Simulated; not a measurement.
# The band structure of PbSe by PBEsol, PBE and r²SCAN

Clausthalite (PbSe) (space group Fm3̄m, No. 225); a = 6.121 Å. The same cell and path were run with PBEsol, PBE and r²SCAN. Each set has its zero at its own valence-band top.

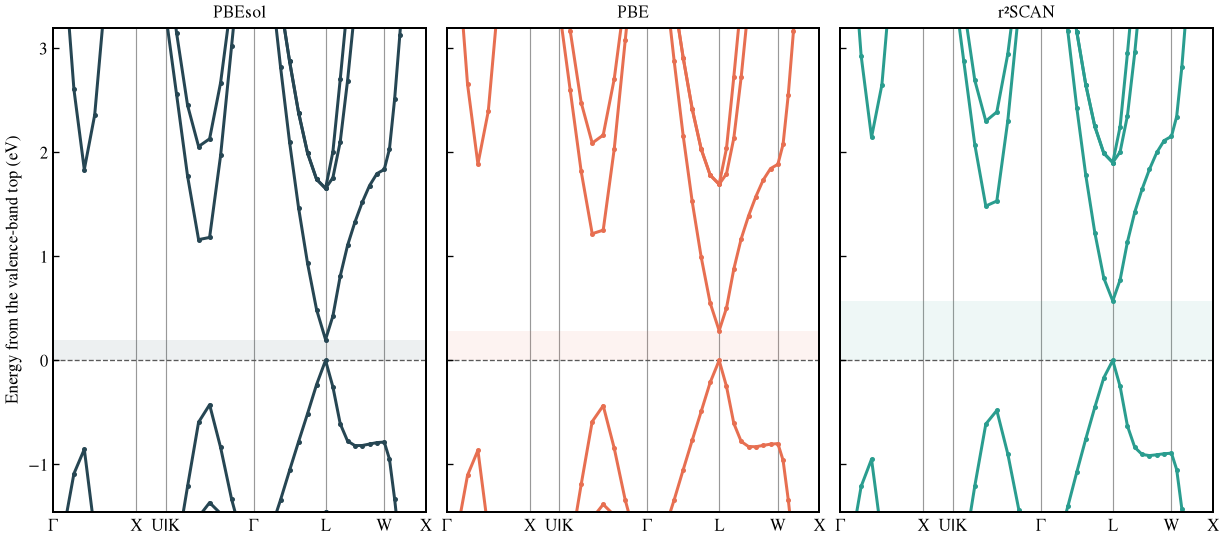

| functional | gap on the path (eV) | smallest vertical gap (eV) | valence top | conduction bottom |
| --- | --- | --- | --- | --- |
| PBEsol | 0.20 | 0.20 | L | L |
| PBE | 0.29 | 0.29 | L | L |
| r²SCAN | 0.57 | 0.57 | L | L |

r²SCAN gives the widest gap on this path, 0.57 eV, and PBEsol the narrowest, 0.20 eV: 0.37 eV apart. Both band edges stay at the same points. Spin–orbit coupling is left out; with Pb in the crystal it would split and shift some of these bands, gaps included.

Values given without a source come from calculations.

What the underlying runs cost (PbSe, 2 atoms, k-mesh 10×10×10), all on 4 threads of Intel Xeon Platinum 8488C (Sapphire Rapids), shared host:

| run | level | cutoff | dense mesh | wall time |
| --- | --- | --- | --- | --- |
| SCF | PBEsol | 420 eV | – | 1.2 s |
| SCF, dense-mesh levels and bands, from a saved state | PBEsol | 420 eV | 18×18×18 | 4.4 s |
| SCF | r2SCAN | 500 eV | – | 2.5 s |
| SCF, dense-mesh levels and bands, from a saved state | r2SCAN | 500 eV | 16×16×16 | 5.1 s |
| SCF | PBE | 420 eV | – | 1.2 s |
| SCF, dense-mesh levels and bands, from a saved state | PBE | 420 eV | 18×18×18 | 3 s |
